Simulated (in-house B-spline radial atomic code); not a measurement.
# Po⁵⁺: binding energies from hole states

Aim: binding energies of the shells of Po⁵⁺, from runs with electrons taken out, set against the orbital energies of the parent.

Program: in-house B-spline radial atomic code version 1. Level of theory: Dirac-Hartree-Fock, average of configuration, Fermi nucleus, basis-set limit. These are calculated values, not measurements, unless marked.

**1. What is computed**

* element: polonium (Z = 84)
* charge: +5
* electrons: 79
* configuration: [Xe] 4f14 5d10 6s1
* Hamiltonian: Dirac-Coulomb
* nucleus: Fermi, rms radius 5.563 fm

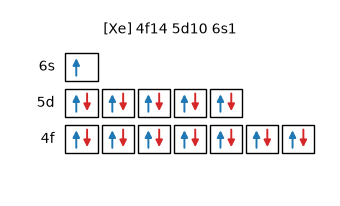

Outer shells as boxes.

The boxes draw the filling by Hund's rule, which heavy ions in jj coupling don't follow; these runs average over all states of the configuration.

The run's settings:

```ini
Z = 84
electrons = 79.0
configuration = [Xe] 4f14 5d10 6s1
hamiltonian = dirac
method = hf
spin_polarised = False
nucleus = fermi
rms_radius = 5.5628
mass_number = 209
atomic_mass = 208.982430361
speed_of_light = 137.035999084
```

From the earlier run of the reference: total energy -22225.696664 hartree. Levels, eight at most:

| orbital | occupation | energy (eV) | <r> (bohr) |
| --- | --- | --- | --- |
| 4f5/2 | 6 | -259.24 | 0.4245 |
| 4f7/2 | 8 | -253.07 | 0.4303 |
| 5s1/2 | 2 | -251.43 | 0.8187 |
| 5p1/2 | 2 | -201.14 | 0.8672 |
| 5p3/2 | 4 | -173.17 | 0.9470 |
| 5d3/2 | 4 | -98.648 | 1.119 |
| 5d5/2 | 6 | -94.919 | 1.154 |
| 6s1/2 | 1 | -69.417 | 1.866 |

**2. The 3d5/2 hole**

In configurations, a minus sign after the shell means j = l − 1/2 and a plus sign j = l + 1/2; the count of electrons follows.

The run's settings:

```ini
Z = 84
electrons = 78.0
configuration = 1s2 2s2 2p6 3s2 3p6 3d-4 3d+5 4s2 4p6 4d10 4f14 5s2 5p6 5d10 6s1
hamiltonian = dirac
method = hf
spin_polarised = False
nucleus = fermi
rms_radius = 5.5628
mass_number = 209
atomic_mass = 208.982430361
speed_of_light = 137.035999084
```

**3. The 4s hole**

Settings: those of step 2 with these lines changed.

```diff
@@ -2,3 +2,3 @@
 electrons = 78.0
-configuration = 1s2 2s2 2p6 3s2 3p6 3d-4 3d+5 4s2 4p6 4d10 4f14 5s2 5p6 5d10 6s1
+configuration = 1s2 2s2 2p6 3s2 3p6 3d10 4s1 4p6 4d10 4f14 5s2 5p6 5d10 6s1
 hamiltonian = dirac
```

**4. The 4p1/2 hole**

Settings: those of step 3 with these lines changed.

```diff
@@ -2,3 +2,3 @@
 electrons = 78.0
-configuration = 1s2 2s2 2p6 3s2 3p6 3d10 4s1 4p6 4d10 4f14 5s2 5p6 5d10 6s1
+configuration = 1s2 2s2 2p6 3s2 3p6 3d10 4s2 4p-1 4p+4 4d10 4f14 5s2 5p6 5d10 6s1
 hamiltonian = dirac
```

**5. The 4p3/2 hole**

The run's settings:

```ini
Z = 84
electrons = 78.0
configuration = 1s2 2s2 2p6 3s2 3p6 3d10 4s2 4p-2 4p+3 4d10 4f14 5s2 5p6 5d10 6s1
hamiltonian = dirac
method = hf
spin_polarised = False
nucleus = fermi
rms_radius = 5.5628
mass_number = 209
atomic_mass = 208.982430361
speed_of_light = 137.035999084
```

**6. The 4d3/2 hole**

The run's settings:

```ini
Z = 84
electrons = 78.0
configuration = 1s2 2s2 2p6 3s2 3p6 3d10 4s2 4p6 4d-3 4d+6 4f14 5s2 5p6 5d10 6s1
hamiltonian = dirac
method = hf
spin_polarised = False
nucleus = fermi
rms_radius = 5.5628
mass_number = 209
atomic_mass = 208.982430361
speed_of_light = 137.035999084
```

**7. The 4d5/2 hole**

The run's settings:

```ini
Z = 84
electrons = 78.0
configuration = 1s2 2s2 2p6 3s2 3p6 3d10 4s2 4p6 4d-4 4d+5 4f14 5s2 5p6 5d10 6s1
hamiltonian = dirac
method = hf
spin_polarised = False
nucleus = fermi
rms_radius = 5.5628
mass_number = 209
atomic_mass = 208.982430361
speed_of_light = 137.035999084
```

**8. The 4f5/2 hole**

The run's settings:

```ini
Z = 84
electrons = 78.0
configuration = 1s2 2s2 2p6 3s2 3p6 3d10 4s2 4p6 4d10 4f-5 4f+8 5s2 5p6 5d10 6s1
hamiltonian = dirac
method = hf
spin_polarised = False
nucleus = fermi
rms_radius = 5.5628
mass_number = 209
atomic_mass = 208.982430361
speed_of_light = 137.035999084
```

**9. The 4f7/2 hole**

The run's settings:

```ini
Z = 84
electrons = 78.0
configuration = 1s2 2s2 2p6 3s2 3p6 3d10 4s2 4p6 4d10 4f-6 4f+7 5s2 5p6 5d10 6s1
hamiltonian = dirac
method = hf
spin_polarised = False
nucleus = fermi
rms_radius = 5.5628
mass_number = 209
atomic_mass = 208.982430361
speed_of_light = 137.035999084
```

What does each hole state cost in eV, and how does that compare with the orbital energies or single holes?

**Answer**, as computed:

| hole | ΔSCF (eV) | with Breit, QED, recoil (eV) | −ε of the parent (eV) | −ε less ΔSCF (eV) |
| --- | --- | --- | --- | --- |
| 3d5/2 | 2750.13 | 2746.56 | 2782.18 | 32.05 |
| 4s | 1063.90 | 1060.51 | 1076.38 | 12.48 |
| 4p1/2 | 927.09 | 924.09 | 939.51 | 12.42 |
| 4p3/2 | 787.85 | 786.36 | 798.89 | 11.04 |
| 4d3/2 | 565.56 | 564.86 | 576.60 | 11.04 |
| 4d5/2 | 539.48 | 539.17 | 550.09 | 10.61 |
| 4f5/2 | 248.42 | 248.66 | 259.24 | 10.81 |
| 4f7/2 | 242.49 | 242.90 | 253.07 | 10.58 |

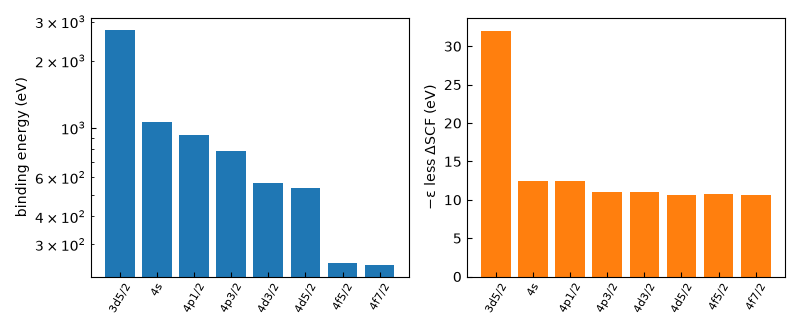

Binding energies (left) and their distance from the parent's orbital energies (right).

Koopmans' values overshoot, as they freeze the orbitals; relaxation lowers the cost by 32.1 eV for 3d5/2 and 10.58 eV for 4f7/2. The spin-orbit splitting of the 4f hole is 5.76 eV with those corrections. Two partly filled shells share a symmetry and can mix in the average, which may lower the energy, in these hole states: 4s. Values are for the free ion, measured from the vacuum level.

Run times: 9 timed runs behind this took 1.2 to 1.8 s of wall time each (median 1.2 s), on one thread (processor not recorded).
